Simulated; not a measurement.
# The band structure of ThSO

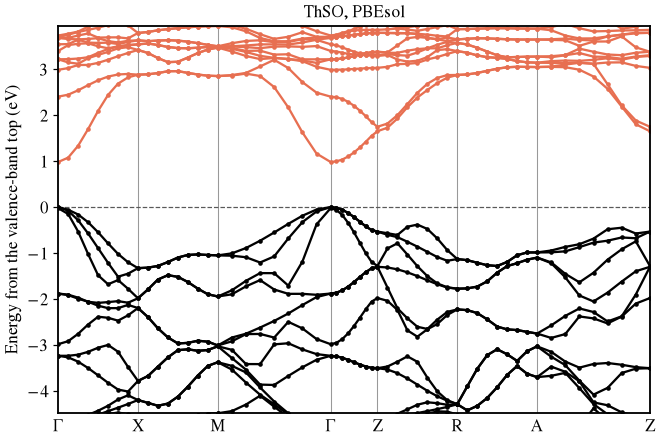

ThSO (space group P4/nmm, No. 129), with a = 3.963 Å and c = 6.746 Å. The bands below were computed with PBEsol (a plane-wave cutoff of 420 eV and 8 × 8 × 4 k-points). Dots are the computed points. Zero is the top of the valence band.

Both band edges lie at Γ on this path. The smallest gap on the path, 0.98 eV, is a vertical one to within 0.01 eV. Gaps from PBEsol tend to fall short of measured ones, often by a third or more. The run leaves out spin–orbit coupling, which for Th splits and shifts bands noticeably.

```
point  highest filled (eV)  lowest empty (eV)  difference (eV)
    Γ                 0.00               0.98             0.98
    X                −1.33               2.88             4.21
    M                −1.05               2.85             3.90
    Z                −0.53               1.65             2.19
    R                −1.13               2.88             4.01
    A                −0.99               3.05             4.04
```

Cost of the run (SCF, dense-mesh levels and bands, from a saved state, PBEsol, ThSO, 6 atoms, k-mesh 8×8×4, cutoff 420 eV, dense mesh 10×10×6): 6.8 s of wall time on 4 threads of Arm Neoverse V1, shared host. The earlier runs whose files it reads are not counted.
